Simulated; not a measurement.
# YbRh (Pm-3m): scan of the energy under strain, by script

The task is a scan of the energy under strain, for YbRh (Pm-3m).

Program: the Python package of the program. Level of theory: DFT LDA, plane waves, PAW. These are calculated values, not measurements.

## Step 1: The system

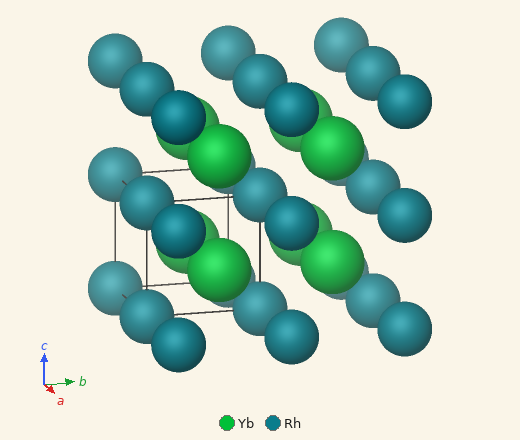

The structure that the script starts from, seen slightly off an axis (ytterbium green, rhodium blue). 2×2×2 cells are drawn. Atoms on cell faces are repeated.

The script holds or builds the structure itself.

## Step 2: The code

File ybrh.py:

```python
import warnings

import dft as az
import numpy as np
from tabulate import tabulate

vectors0 = np.array([
    [3.320754, 0.0, 0.0],
    [0.0, 3.320754, 0.0],
    [0.0, 0.0, 3.320754],
])
sites = [
    ("Yb", (0.5, 0.5, 0.5)),
    ("Rh", (0.0, 0.0, 0.0)),
]


def make_crystal(cell):
    crystal = az.Crystal(lattice=az.Lattice.of(cell))
    for symbol, position in sites:
        crystal = crystal.atom(symbol, position)
    return crystal


def main() -> None:
    warnings.simplefilter("ignore", az.DeckWarning)

    values = np.linspace(-0.05, 0.05, 7)
    energies = []
    for d in values:
        strain = d / 2 * (np.ones((3, 3)) - np.eye(3))
        cell = vectors0 @ (np.eye(3) + strain)
        setup = (
            make_crystal(cell).calculation()
            .scf(tolerance=1e-09)
            .occupations("Fermi-Dirac", width=0.05)
            .functional("lda")
            .basis(520)
            .kpoints(10, 10, 10)
        )
        rep = setup.run(threads=1, pin="off").report
        energies.append(rep["free_energy_ev"] / len(sites))
        print(f"d = {d:+.4f}  F = {energies[-1]:.5f} eV/atom")
    energies = np.array(energies)

    print(tabulate(zip(values, 1000 * (energies - energies.min())), headers=["strain", "dE (meV/atom)"], floatfmt=".3f"))
    curvature = 2 * np.polyfit(values, energies, 3)[1]
    volume = abs(np.linalg.det(vectors0)) / len(sites)
    print(f"d2E/dd2 over the volume: {curvature / volume * 160.21766:.1f} GPa")


if __name__ == "__main__":
    main()
```

## Step 3: What the engine is handed

The package turns the script's settings into the engine's input (first run):

```yaml
crystal:
  lattice:
    - [3.320754, -0.08301885, -0.08301885]
    - [-0.08301885, 3.320754, -0.08301885]
    - [-0.08301885, -0.08301885, 3.320754]
  atoms:
    - { symbol: Yb, position: [0.5, 0.5, 0.5] }
    - { symbol: Rh, position: [0.0, 0.0, 0.0] }
basis:
  ecutwfc: 520.0
kpoints:
  mp_grid:
    grid: [10, 10, 10]
hamiltonian:
  xc: lda
scf:
  convergence:
    dr2_threshold: 1.0e-09
  occupations:
    method: fermi_dirac
    width: 0.05
```

## Step 4: Launch

Launch:

```sh
python ybrh.py
```

Standard output:

```text
d = -0.0500  F = -9920.24099 eV/atom
d = -0.0333  F = -9920.25125 eV/atom
d = -0.0167  F = -9920.25695 eV/atom
d = +0.0000  F = -9920.25874 eV/atom
d = +0.0167  F = -9920.25709 eV/atom
d = +0.0333  F = -9920.25239 eV/atom
d = +0.0500  F = -9920.24492 eV/atom
  strain    dE (meV/atom)
--------  ---------------
  -0.050           17.744
  -0.033            7.491
  -0.017            1.784
   0.000            0.000
   0.017            1.649
   0.033            6.349
   0.050           13.812
d2E/dd2 over the volume: 110.6 GPa
```

Wall time 2.1 min (1 thread of Arm Neoverse N1, shared host); peak memory 0.47 GiB.

## Step 5: Inputs of later runs

The engine's inputs for some of the other runs:

Run 4, against run 1:

```diff
@@ -3,3 +3,3 @@
-    - [3.320754, -0.08301885, -0.08301885]
-    - [-0.08301885, 3.320754, -0.08301885]
-    - [-0.08301885, -0.08301885, 3.320754]
+    - [3.320754, 0.0, 0.0]
+    - [0.0, 3.320754, 0.0]
+    - [0.0, 0.0, 3.320754]
```

Run 6, against run 1:

```diff
@@ -3,3 +3,3 @@
-    - [3.320754, -0.08301885, -0.08301885]
-    - [-0.08301885, 3.320754, -0.08301885]
-    - [-0.08301885, -0.08301885, 3.320754]
+    - [3.320754, 0.05534589999999999, 0.05534589999999999]
+    - [0.05534589999999999, 3.320754, 0.05534589999999999]
+    - [0.05534589999999999, 0.05534589999999999, 3.320754]
```

Run 7, against run 1:

```diff
@@ -3,3 +3,3 @@
-    - [3.320754, -0.08301885, -0.08301885]
-    - [-0.08301885, 3.320754, -0.08301885]
-    - [-0.08301885, -0.08301885, 3.320754]
+    - [3.320754, 0.08301885, 0.08301885]
+    - [0.08301885, 3.320754, 0.08301885]
+    - [0.08301885, 0.08301885, 3.320754]
```

## Step 6: Run by run

The 7 runs, in the order started:

| run | strain | energy from run 4 (meV/atom) | SCF cycles | CPU time (s) |
| --- | --- | --- | --- | --- |
| 1 | -0.050 | 17.74 | 12 | 20 |
| 2 | -0.033 | 7.49 | 12 | 18 |
| 3 | -0.017 | 1.78 | 12 | 18 |
| 4 | 0.000 | 0.00 | 11 | 8.7 |
| 5 | 0.017 | 1.65 | 12 | 18 |
| 6 | 0.033 | 6.35 | 12 | 18 |
| 7 | 0.050 | 13.81 | 12 | 20 |

Energies are free energies F = E - TS of the smeared occupations. 

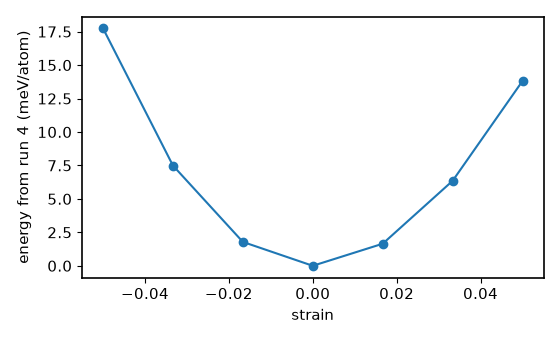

Energy against strain; lines join the points.

## Step 7: Outcome

| quantity | value |
| --- | --- |
| curvature under the strain | 110.6 GPa |
| runs compared | 7 |
| range of energy | 17.74 meV/atom |
| lowest point, strain | 0.000 |

What this shows: Against the unstrained cell the energy per atom changes by +17.74 meV at one end of the scan and +13.81 meV at the other, and its second derivative over the volume is 110.6 GPa. Caveats:
- Semilocal functionals put the nearly full 4f shell of Yb too close to the Fermi level.
- The curvature belongs to this strain pattern and to the cell's stress; it equals a single elastic constant only for simple patterns.
- In a metal a curvature from energy changes of a few meV or less hangs on mesh and smearing, in size and even in sign.
- This cell is a computed structure, which may not be the phase found in nature.
- The ions keep their fractional positions (clamped ions).
